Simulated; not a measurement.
# ZrHO (sextet): wB97X-V, wB97M-V, B2PLYP, RPA-PBE over vertical spin and charge gaps and displaced geometries, def2-SVP

How well do these functionals follow the top wave-function level for ZrHO (sextet) over vertical spin and charge gaps and displaced geometries?

Computed with an electronic-structure code, Gaussian basis. Level: def2-SVP, all electrons in the functionals, frozen cores in the correlation of double hybrids and RPA.

To be run: wB97X-V, wB97M-V, B2PLYP, RPA-PBE, at charge 0, sextet; charge 0, quartet; charge 0, octet; charge 1, quintet; charge 1, septet; displaced geometry v1; displaced geometry v2 (not every functional at every point).

34 further runs of the same task are left out: 12 for a known fault of the program, 9 that didn't finish, 13 set aside as unsound or not needed.

### Step 1. The geometry

The geometry is a PBE0/def2-TZVP stationary point (not a proven minimum). No spin-orbit coupling is included. Elements past krypton take def2 core potentials.

3 atoms, charge 0, spin multiplicity 6.

Atoms are counted from 1 here; the program's logs count them from 0.

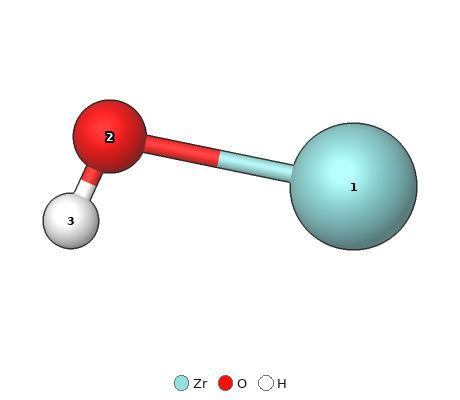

The geometry (zirconium light teal, oxygen red, hydrogen white); atoms are numbered from 1 in the order of the file.

Geometry (Å):

```xyz
3
HOZr
Zr    0.00000   -0.23655    1.83301
O     0.00000   -0.35251   -0.78472
H     0.00000    0.58906   -1.04828
```

No dispersion term is added; wB97X-V, wB97M-V hold VV10 nonlocal correlation.

The geometry shown and the zero of energy belong to the point charge 0, sextet. The yardstick, UCCSD(T), and other wave-function levels (R restricted, U unrestricted, valence and pair active spaces) come from earlier runs.

### Step 2. wB97X-V, charge 0, sextet

in.yaml reads:

```yaml
crystal:
  periodic: [false, false, false]
  atoms:
    - {symbol: Zr, position_ang: [0.000000, -0.236551, 1.833008]}
    - {symbol: O, position_ang: [0.000000, -0.352513, -0.784724]}
    - {symbol: H, position_ang: [0.000000, 0.589064, -1.048284]}
basis:
  gaussian: {orbitals: def2-SVP}
magnetization: {spin_polarized: true, initial_magnetization: 5}
hamiltonian: {xc: {name: wB97X-V}}
```

On the command line:

```
$ dft run in.yaml --threads 1 --pin off --events-out ev --progress --plain --max-ram 2393MiB
```

The program printed:

```text
Functional definition: wB97X-V
  name "wB97X-V"
  cite "Mardirossian & Head-Gordon, Phys. Chem. Chem. Phys. 16, 9904 (2014) doi:10.1039/C3CP54374A"
  cite "Becke, J. Chem. Phys. 107, 8554 (1997) doi:10.1063/1.475007"
  cite "Vydrov & Van Voorhis, J. Chem. Phys. 133, 244103 (2010) doi:10.1063/1.3521275"
  parameter omega = 0.3/bohr
  parameter cx = 0.167
  parameter cx1 = 0.603
  parameter cx2 = 1.194
  parameter css0 = 0.556
  parameter css1 = -0.257
  parameter cos0 = 1.219
  parameter cos1 = -1.850
  parameter b = 6.0
  parameter c = 0.01
  exchange = spin_sum(e_x_unif_sr(omega)*poly(b97_u_x, 1 - cx, cx1, cx2)) + cx*exact_x_sr(omega) + exact_x_lr(omega)
  correlation = spin_sum(e_c_pw_same_spin*poly(b97_u_same, css0, css1))
      + integral(e_c_pw_opposite_spin*poly(b97_u_opposite, cos0, cos1)) + vv10(b, c)
511 factors; integrals over basis functions are off by at most 9.0e-4 eV
130 factors; integrals over basis functions are off by at most 7.2e-5 eV
mean field evaluation 1: about -3331.1223 eV, gradient 1.3e1 eV
mean field evaluation 2: about -3332.2287 eV, gradient 5.7e0 eV
mean field evaluation 4: about -3332.4821 eV, gradient 9.3e-1 eV
mean field evaluation 8: about -3332.5588 eV, gradient 4.3e-1 eV
mean field evaluation 16: about -3332.6430 eV, gradient 1.1e-1 eV
mean field evaluation 32: about -3332.6496 eV, gradient 2.6e-4 eV
mean field evaluation 64: about -3332.7859 eV, gradient 4.0e-2 eV
mean field -3332.78749609 eV, -122.4776814368 hartree, gradient 4.1e-6 eV, S^2 8.753558; 5 other end points of the search recorded, 0 dependent functions left out
reference -3332.78749929 eV, -122.4776815544 hartree; 13, 8 occupied and 37, 42 virtual orbitals, 511 factors
Total energy: -3332.78749929 eV, -122.4776815544 hartree
```

Run time: 1.8 min. Hardware: 1 thread of Arm Neoverse V1, shared host.

From the report: ⟨S²⟩ of the determinant 8.754 (pure sextet: 8.75).

### Step 3. wB97X-V, charge 0, octet

Changes to in.yaml since step 2:

```diff
@@ -8,3 +8,3 @@
   gaussian: {orbitals: def2-SVP}
-magnetization: {spin_polarized: true, initial_magnetization: 5}
+magnetization: {spin_polarized: true, initial_magnetization: 7}
 hamiltonian: {xc: {name: wB97X-V}}
```

Same command.

The program printed, shortened:

```text
Functional definition: wB97X-V
  name "wB97X-V"
  cite "Mardirossian & Head-Gordon, Phys. Chem. Chem. Phys. 16, 9904 (2014) doi:10.1039/C3CP54374A"
  cite "Becke, J. Chem. Phys. 107, 8554 (1997) doi:10.1063/1.475007"
  cite "Vydrov & Van Voorhis, J. Chem. Phys. 133, 244103 (2010) doi:10.1063/1.3521275"
[...]
      + integral(e_c_pw_opposite_spin*poly(b97_u_opposite, cos0, cos1)) + vv10(b, c)
512 factors; integrals over basis functions are off by at most 9.0e-4 eV
130 factors; integrals over basis functions are off by at most 7.2e-5 eV
[...]
mean field -3324.04612535 eV, -122.1564419871 hartree, gradient 9.2e-6 eV, S^2 15.754390; 4 other end points of the search recorded, 0 dependent functions left out
reference -3324.04612850 eV, -122.1564421030 hartree; 14, 7 occupied and 36, 43 virtual orbitals, 512 factors
Total energy: -3324.04612850 eV, -122.1564421030 hartree
```

Run time: 54 s. Hardware: 1 thread of Arm Neoverse V1, shared host.

From the report: ⟨S²⟩ of the determinant 15.754 (pure octet: 15.75).

From charge 0, sextet: +8.741 eV.

### Step 4. wB97X-V, displaced geometry v1

in.yaml reads:

```yaml
crystal:
  periodic: [false, false, false]
  atoms:
    - {symbol: Zr, position_ang: [-0.015433, -0.245559, 1.854648]}
    - {symbol: O, position_ang: [-0.016266, -0.377664, -0.774237]}
    - {symbol: H, position_ang: [0.031698, 0.623223, -1.080411]}
basis:
  gaussian: {orbitals: def2-SVP}
magnetization: {spin_polarized: true, initial_magnetization: 5}
hamiltonian: {xc: {name: wB97X-V}}
```

Launched as before.

The program printed, shortened:

```text
Functional definition: wB97X-V
  name "wB97X-V"
  cite "Mardirossian & Head-Gordon, Phys. Chem. Chem. Phys. 16, 9904 (2014) doi:10.1039/C3CP54374A"
  cite "Becke, J. Chem. Phys. 107, 8554 (1997) doi:10.1063/1.475007"
  cite "Vydrov & Van Voorhis, J. Chem. Phys. 133, 244103 (2010) doi:10.1063/1.3521275"
[...]
      + integral(e_c_pw_opposite_spin*poly(b97_u_opposite, cos0, cos1)) + vv10(b, c)
510 factors; integrals over basis functions are off by at most 1.7e-3 eV
130 factors; integrals over basis functions are off by at most 7.2e-5 eV
[...]
mean field -3332.70111516 eV, -122.4745069961 hartree, gradient 6.6e-6 eV, S^2 8.753883; 5 other end points of the search recorded, 0 dependent functions left out
reference -3332.70111833 eV, -122.4745071125 hartree; 13, 8 occupied and 37, 42 virtual orbitals, 510 factors
Total energy: -3332.70111833 eV, -122.4745071125 hartree
```

It took 95 s on 1 thread of Arm Neoverse V1, shared host.

From the report: ⟨S²⟩ of the determinant 8.754 (pure sextet: 8.75).

From charge 0, sextet: +0.086 eV.

### Step 5. wB97M-V, charge 0, sextet

in.yaml reads:

```yaml
crystal:
  periodic: [false, false, false]
  atoms:
    - {symbol: Zr, position_ang: [0.000000, -0.236551, 1.833008]}
    - {symbol: O, position_ang: [0.000000, -0.352513, -0.784724]}
    - {symbol: H, position_ang: [0.000000, 0.589064, -1.048284]}
basis:
  gaussian: {orbitals: def2-SVP}
magnetization: {spin_polarized: true, initial_magnetization: 5}
hamiltonian: {xc: {name: wB97M-V}}
output: {forces: true, orbitals: {seedname: orbitals}}
```

Same command.

The program printed, shortened:

```text
Functional definition: wB97M-V
  name "wB97M-V"
  cite "Mardirossian & Head-Gordon, J. Chem. Phys. 144, 214110 (2016) doi:10.1063/1.4952647"
  cite "Becke, J. Chem. Phys. 107, 8554 (1997) doi:10.1063/1.475007"
  cite "Vydrov & Van Voorhis, J. Chem. Phys. 133, 244103 (2010) doi:10.1063/1.3521275"
  # Of w^i u^j: cxij and so on, Table III.
[...]
  gx(w, u) = 1 - cx + cx01*u + cx10*w
  gss(w, u) = css00 + css04*u^4 + css10*w + css20*w^2 + css43*w^4*u^3
  gos(w, u) = cos00 + cos10*w + (cos20 + cos21*u)*w^2 + (cos60 + cos61*u)*w^6
[...]
      + integral(e_c_pw_mod_opposite_spin*gos(b97_w_opposite, b97_u_opposite)) + vv10(b, c)
511 factors; integrals over basis functions are off by at most 9.0e-4 eV
130 factors; integrals over basis functions are off by at most 7.2e-5 eV
[...]
mean field -3331.77160421 eV, -122.4403480990 hartree, gradient 5.4e-10 eV, S^2 8.753655; 6 other end points of the search recorded, 0 dependent functions left out
[...]
reference -3331.77165041 eV, -122.4403497968 hartree; 13, 8 occupied and 37, 42 virtual orbitals, 511 factors
Total energy: -3331.77165041 eV, -122.4403497968 hartree
Atom 0 at     0.000000    -0.236551     1.833008 Å, force    -0.000000    -0.014038    -0.062938 eV/Å
Atom 1 at     0.000000    -0.352513    -0.784724 Å, force    -0.000000    -0.154373     0.141355 eV/Å
Atom 2 at     0.000000     0.589064    -1.048284 Å, force     0.000000     0.168411    -0.078417 eV/Å
Dipole moment:     0.000000     0.149513    -0.523175 e Å
```

Wall time 2.9 min (1 thread of Arm Neoverse V1, shared host); peak memory 0.28 GiB.

From the report: ⟨S²⟩ of the determinant 8.754 (pure sextet: 8.75).

### Step 6. wB97M-V, charge 0, quartet

Changes to in.yaml since step 5:

```diff
@@ -8,3 +8,3 @@
   gaussian: {orbitals: def2-SVP}
-magnetization: {spin_polarized: true, initial_magnetization: 5}
+magnetization: {spin_polarized: true, initial_magnetization: 3}
 hamiltonian: {xc: {name: wB97M-V}}
```

Same command.

The program printed, shortened:

```text
Functional definition: wB97M-V
  name "wB97M-V"
  cite "Mardirossian & Head-Gordon, J. Chem. Phys. 144, 214110 (2016) doi:10.1063/1.4952647"
  cite "Becke, J. Chem. Phys. 107, 8554 (1997) doi:10.1063/1.475007"
  cite "Vydrov & Van Voorhis, J. Chem. Phys. 133, 244103 (2010) doi:10.1063/1.3521275"
  # Of w^i u^j: cxij and so on, Table III.
[...]
  gx(w, u) = 1 - cx + cx01*u + cx10*w
  gss(w, u) = css00 + css04*u^4 + css10*w + css20*w^2 + css43*w^4*u^3
  gos(w, u) = cos00 + cos10*w + (cos20 + cos21*u)*w^2 + (cos60 + cos61*u)*w^6
[...]
      + integral(e_c_pw_mod_opposite_spin*gos(b97_w_opposite, b97_u_opposite)) + vv10(b, c)
511 factors; integrals over basis functions are off by at most 9.0e-4 eV
130 factors; integrals over basis functions are off by at most 7.2e-5 eV
[...]
mean field -3334.67284601 eV, -122.5469667685 hartree, gradient 8.5e-10 eV, S^2 3.753534; 8 other end points of the search recorded, 0 dependent functions left out
[...]
reference -3334.67289011 eV, -122.5469683892 hartree; 12, 9 occupied and 38, 41 virtual orbitals, 511 factors
Total energy: -3334.67289011 eV, -122.5469683892 hartree
Atom 0 at     0.000000    -0.236551     1.833008 Å, force    -0.000000    -0.189698    -3.812917 eV/Å
Atom 1 at     0.000000    -0.352513    -0.784724 Å, force     0.000000     0.612260     3.752438 eV/Å
Atom 2 at     0.000000     0.589064    -1.048284 Å, force    -0.000000    -0.422561     0.060479 eV/Å
Dipole moment:    -0.004387     0.260147     1.110513 e Å
```

Wall time 6.4 min (1 thread of Arm Neoverse V1, shared host); peak memory 0.29 GiB.

From the report: ⟨S²⟩ of the determinant 3.754 (pure quartet: 3.75).

From charge 0, sextet: -2.901 eV.

### Step 7. wB97M-V, charge 0, octet

Changes to in.yaml since step 6:

```diff
@@ -8,3 +8,3 @@
   gaussian: {orbitals: def2-SVP}
-magnetization: {spin_polarized: true, initial_magnetization: 3}
+magnetization: {spin_polarized: true, initial_magnetization: 7}
 hamiltonian: {xc: {name: wB97M-V}}
```

Launched as before.

The program printed, shortened:

```text
Functional definition: wB97M-V
  name "wB97M-V"
  cite "Mardirossian & Head-Gordon, J. Chem. Phys. 144, 214110 (2016) doi:10.1063/1.4952647"
  cite "Becke, J. Chem. Phys. 107, 8554 (1997) doi:10.1063/1.475007"
  cite "Vydrov & Van Voorhis, J. Chem. Phys. 133, 244103 (2010) doi:10.1063/1.3521275"
  # Of w^i u^j: cxij and so on, Table III.
[...]
  gx(w, u) = 1 - cx + cx01*u + cx10*w
  gss(w, u) = css00 + css04*u^4 + css10*w + css20*w^2 + css43*w^4*u^3
  gos(w, u) = cos00 + cos10*w + (cos20 + cos21*u)*w^2 + (cos60 + cos61*u)*w^6
[...]
      + integral(e_c_pw_mod_opposite_spin*gos(b97_w_opposite, b97_u_opposite)) + vv10(b, c)
512 factors; integrals over basis functions are off by at most 9.0e-4 eV
130 factors; integrals over basis functions are off by at most 7.2e-5 eV
[...]
mean field -3323.21919995 eV, -122.1260530392 hartree, gradient 1.7e-9 eV, S^2 15.754435; 4 other end points of the search recorded, 0 dependent functions left out
[...]
reference -3323.21923928 eV, -122.1260544848 hartree; 14, 7 occupied and 36, 43 virtual orbitals, 512 factors
Total energy: -3323.21923928 eV, -122.1260544848 hartree
Atom 0 at     0.000000    -0.236551     1.833008 Å, force    -0.000000     0.039878     1.345917 eV/Å
Atom 1 at     0.000000    -0.352513    -0.784724 Å, force     0.000000    -8.271050     1.012993 eV/Å
Atom 2 at     0.000000     0.589064    -1.048284 Å, force     0.000000     8.231172    -2.358910 eV/Å
Dipole moment:     0.000000    -0.174248    -0.601761 e Å
```

Wall time 90 s (1 thread of Arm Neoverse V1, shared host); peak memory 0.27 GiB.

From the report: ⟨S²⟩ of the determinant 15.754 (pure octet: 15.75).

From charge 0, sextet: +8.552 eV.

### Step 8. wB97M-V, charge 1, quintet

Changes to in.yaml since step 7:

```diff
@@ -8,4 +8,5 @@
   gaussian: {orbitals: def2-SVP}
-magnetization: {spin_polarized: true, initial_magnetization: 7}
+total_charge: 1
+magnetization: {spin_polarized: true, initial_magnetization: 4}
 hamiltonian: {xc: {name: wB97M-V}}
-output: {forces: true, orbitals: {seedname: orbitals}}
+output: {orbitals: {seedname: orbitals}}
```

Launched as before.

The program printed, shortened:

```text
Functional definition: wB97M-V
  name "wB97M-V"
  cite "Mardirossian & Head-Gordon, J. Chem. Phys. 144, 214110 (2016) doi:10.1063/1.4952647"
  cite "Becke, J. Chem. Phys. 107, 8554 (1997) doi:10.1063/1.475007"
  cite "Vydrov & Van Voorhis, J. Chem. Phys. 133, 244103 (2010) doi:10.1063/1.3521275"
  # Of w^i u^j: cxij and so on, Table III.
[...]
  gx(w, u) = 1 - cx + cx01*u + cx10*w
  gss(w, u) = css00 + css04*u^4 + css10*w + css20*w^2 + css43*w^4*u^3
  gos(w, u) = cos00 + cos10*w + (cos20 + cos21*u)*w^2 + (cos60 + cos61*u)*w^6
[...]
      + integral(e_c_pw_mod_opposite_spin*gos(b97_w_opposite, b97_u_opposite)) + vv10(b, c)
508 factors; their error is unknown
130 factors; integrals over basis functions are off by at most 7.2e-5 eV
[...]
mean field -3326.51561583 eV, -122.2471940885 hartree, gradient 1.4e-6 eV, S^2 6.003535; 5 other end points of the search recorded, 0 dependent functions left out
reference -3326.51566766 eV, -122.2471959930 hartree; 12, 8 occupied and 38, 42 virtual orbitals, 508 factors
Total energy: -3326.51566766 eV, -122.2471959930 hartree
```

It took 3.2 min on 1 thread of Arm Neoverse V1, shared host; peak memory 0.29 GiB.

From the report: ⟨S²⟩ of the determinant 6.004 (pure quintet: 6.00).

From charge 0, sextet: +5.256 eV.

### Step 9. wB97M-V, charge 1, septet

Changes to in.yaml since step 8:

```diff
@@ -9,3 +9,3 @@
 total_charge: 1
-magnetization: {spin_polarized: true, initial_magnetization: 4}
+magnetization: {spin_polarized: true, initial_magnetization: 6}
 hamiltonian: {xc: {name: wB97M-V}}
```

Launched as before.

The program printed, shortened:

```text
Functional definition: wB97M-V
  name "wB97M-V"
  cite "Mardirossian & Head-Gordon, J. Chem. Phys. 144, 214110 (2016) doi:10.1063/1.4952647"
  cite "Becke, J. Chem. Phys. 107, 8554 (1997) doi:10.1063/1.475007"
  cite "Vydrov & Van Voorhis, J. Chem. Phys. 133, 244103 (2010) doi:10.1063/1.3521275"
  # Of w^i u^j: cxij and so on, Table III.
[...]
  gx(w, u) = 1 - cx + cx01*u + cx10*w
  gss(w, u) = css00 + css04*u^4 + css10*w + css20*w^2 + css43*w^4*u^3
  gos(w, u) = cos00 + cos10*w + (cos20 + cos21*u)*w^2 + (cos60 + cos61*u)*w^6
[...]
      + integral(e_c_pw_mod_opposite_spin*gos(b97_w_opposite, b97_u_opposite)) + vv10(b, c)
511 factors; integrals over basis functions are off by at most 9.0e-4 eV
130 factors; integrals over basis functions are off by at most 7.2e-5 eV
[...]
mean field -3318.35872239 eV, -121.9474337835 hartree, gradient 9.0e-6 eV, S^2 12.005302; 5 other end points of the search recorded, 0 dependent functions left out
reference -3318.35877414 eV, -121.9474356854 hartree; 13, 7 occupied and 37, 43 virtual orbitals, 511 factors
Total energy: -3318.35877414 eV, -121.9474356854 hartree
```

Run time: 44 s. Hardware: 1 thread of Arm Neoverse V1, shared host; peak memory 0.27 GiB.

From the report: ⟨S²⟩ of the determinant 12.005 (pure septet: 12.00).

From charge 0, sextet: +13.413 eV.

### Step 10. wB97M-V, displaced geometry v1

in.yaml reads:

```yaml
crystal:
  periodic: [false, false, false]
  atoms:
    - {symbol: Zr, position_ang: [-0.015433, -0.245559, 1.854648]}
    - {symbol: O, position_ang: [-0.016266, -0.377664, -0.774237]}
    - {symbol: H, position_ang: [0.031698, 0.623223, -1.080411]}
basis:
  gaussian: {orbitals: def2-SVP}
magnetization: {spin_polarized: true, initial_magnetization: 5}
hamiltonian: {xc: {name: wB97M-V}}
output: {forces: true, orbitals: {seedname: orbitals}}
```

Launched as before.

The program printed, shortened:

```text
Functional definition: wB97M-V
  name "wB97M-V"
  cite "Mardirossian & Head-Gordon, J. Chem. Phys. 144, 214110 (2016) doi:10.1063/1.4952647"
  cite "Becke, J. Chem. Phys. 107, 8554 (1997) doi:10.1063/1.475007"
  cite "Vydrov & Van Voorhis, J. Chem. Phys. 133, 244103 (2010) doi:10.1063/1.3521275"
  # Of w^i u^j: cxij and so on, Table III.
[...]
  gx(w, u) = 1 - cx + cx01*u + cx10*w
  gss(w, u) = css00 + css04*u^4 + css10*w + css20*w^2 + css43*w^4*u^3
  gos(w, u) = cos00 + cos10*w + (cos20 + cos21*u)*w^2 + (cos60 + cos61*u)*w^6
[...]
      + integral(e_c_pw_mod_opposite_spin*gos(b97_w_opposite, b97_u_opposite)) + vv10(b, c)
510 factors; integrals over basis functions are off by at most 1.7e-3 eV
130 factors; integrals over basis functions are off by at most 7.2e-5 eV
[...]
mean field -3331.68130375 eV, -122.4370296179 hartree, gradient 1.6e-9 eV, S^2 8.754059; 6 other end points of the search recorded, 0 dependent functions left out
[...]
reference -3331.68134988 eV, -122.4370313134 hartree; 13, 8 occupied and 37, 42 virtual orbitals, 510 factors
Total energy: -3331.68134988 eV, -122.4370313134 hartree
Atom 0 at    -0.015433    -0.245559     1.854648 Å, force     0.000023    -0.004405    -0.112482 eV/Å
Atom 1 at    -0.016266    -0.377664    -0.774237 Å, force     0.115240     2.409517    -0.626526 eV/Å
Atom 2 at     0.031698     0.623223    -1.080411 Å, force    -0.115263    -2.405112     0.739008 eV/Å
Dipole moment:     0.008807     0.162977    -0.533808 e Å
```

Wall time 3.5 min (1 thread of Arm Neoverse V1, shared host); peak memory 0.27 GiB.

From the report: ⟨S²⟩ of the determinant 8.754 (pure sextet: 8.75).

From charge 0, sextet: +0.090 eV.

### Step 11. wB97M-V, displaced geometry v2

in.yaml reads:

```yaml
crystal:
  periodic: [false, false, false]
  atoms:
    - {symbol: Zr, position_ang: [0.084376, -0.231326, 1.828006]}
    - {symbol: O, position_ang: [-0.080498, -0.338914, -0.778133]}
    - {symbol: H, position_ang: [-0.003878, 0.570239, -1.049873]}
basis:
  gaussian: {orbitals: def2-SVP}
magnetization: {spin_polarized: true, initial_magnetization: 5}
hamiltonian: {xc: {name: wB97M-V}}
output: {orbitals: {seedname: orbitals}}
```

Same command.

The program printed, shortened:

```text
Functional definition: wB97M-V
  name "wB97M-V"
  cite "Mardirossian & Head-Gordon, J. Chem. Phys. 144, 214110 (2016) doi:10.1063/1.4952647"
  cite "Becke, J. Chem. Phys. 107, 8554 (1997) doi:10.1063/1.475007"
  cite "Vydrov & Van Voorhis, J. Chem. Phys. 133, 244103 (2010) doi:10.1063/1.3521275"
  # Of w^i u^j: cxij and so on, Table III.
[...]
  gx(w, u) = 1 - cx + cx01*u + cx10*w
  gss(w, u) = css00 + css04*u^4 + css10*w + css20*w^2 + css43*w^4*u^3
  gos(w, u) = cos00 + cos10*w + (cos20 + cos21*u)*w^2 + (cos60 + cos61*u)*w^6
[...]
      + integral(e_c_pw_mod_opposite_spin*gos(b97_w_opposite, b97_u_opposite)) + vv10(b, c)
511 factors; integrals over basis functions are off by at most 7.5e-4 eV
130 factors; integrals over basis functions are off by at most 7.2e-5 eV
[...]
mean field -3331.75053880 eV, -122.4395739593 hartree, gradient 3.8e-6 eV, S^2 8.753534; 5 other end points of the search recorded, 0 dependent functions left out
reference -3331.75058493 eV, -122.4395756546 hartree; 13, 8 occupied and 37, 42 virtual orbitals, 511 factors
Total energy: -3331.75058493 eV, -122.4395756546 hartree
```

Wall time 1.9 min (1 thread of Arm Neoverse V1, shared host); peak memory 0.28 GiB.

From the report: ⟨S²⟩ of the determinant 8.754 (pure sextet: 8.75).

From charge 0, sextet: +0.021 eV.

### Step 12. B2PLYP, charge 0, sextet

in.yaml reads:

```yaml
crystal:
  periodic: [false, false, false]
  atoms:
    - {symbol: Zr, position_ang: [0.000000, -0.236551, 1.833008]}
    - {symbol: O, position_ang: [0.000000, -0.352513, -0.784724]}
    - {symbol: H, position_ang: [0.000000, 0.589064, -1.048284]}
basis:
  gaussian: {orbitals: def2-SVP}
magnetization: {spin_polarized: true, initial_magnetization: 5}
hamiltonian: {xc: {name: B2PLYP}}
correlation: {electrons: outside_noble_gas}
```

Launched as before.

The program printed, shortened:

```text
Functional definition: B2PLYP
  name "B2PLYP"
  cite "Grimme, J. Chem. Phys. 124, 034108 (2006) doi:10.1063/1.2148954"
  cite "Becke, Phys. Rev. A 38, 3098 (1988) doi:10.1103/PhysRevA.38.3098"
  cite "Lee, Yang & Parr, Phys. Rev. B 37, 785 (1988) doi:10.1103/PhysRevB.37.785"
[...]
511 factors; integrals over basis functions are off by at most 9.0e-4 eV
[...]
mean field -3327.15303476 eV, -122.2706188019 hartree, gradient 4.7e-10 eV, S^2 8.755040; 7 other end points of the search recorded, 0 dependent functions left out
5 core orbitals not correlated: weight in the atoms' cores, before any rotation towards them, 0.991 or more for the frozen orbitals, at most 0.009 for the correlated occupied ones
reference -3327.15316708 eV, -122.2706236647 hartree; 8, 3 occupied and 37, 42 virtual orbitals, 511 factors
second order -5.72519717 eV of doubles, -0.00000000 eV of singles
Total energy: -3328.69897031 eV, -122.3274308858 hartree
```

Wall time 43 s (1 thread of Arm Neoverse V1, shared host).

From the report: ⟨S²⟩ of the determinant 8.755 (pure sextet: 8.75).

(Continued in part 2 of 2.)
